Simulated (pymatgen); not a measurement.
# Bi₂Ru₂O₇: X-ray powder diffraction

Bi₂Ru₂O₇ is cubic, space group Fd3̄m (No. 227). The X-ray powder pattern was calculated from the crystal structure from 5° to 90° for Co Kα₁ radiation (1.7890 Å) (kinematic theory, neutral, spherical atoms, the atoms at rest). Lines under 0.5 % of the strongest are left out.

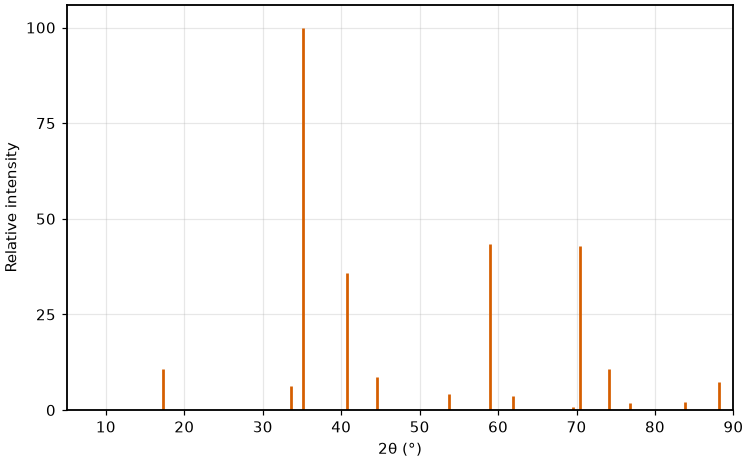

**Which spacing of lattice planes gives the strongest line?** d = λ / (2 sin θ) = 1.7890 / (2 × sin 17.540°) = 2.968 Å; the planes are (222).

**Where would the line at 70.50° stand with Cr Kα radiation (2.291 Å)?** The spacing stays at 1.550 Å, so sin θ = 2.291 / (2 × 1.550) = 0.7390 and 2θ = 95.3°.

**The line at 70.50° is (622). How long is the edge of the cubic cell?** a = d√44 = 1.550 × 6.633 = 10.28 Å.

**How many lines reach a fifth of the strongest?** Four: at 35.1°, 40.7°, 59.0° and 70.5°.

The run (pymatgen, X-ray powder pattern, Bi2Ru2O7) took 1.5 s on 1 thread of Arm Neoverse V2, shared host.
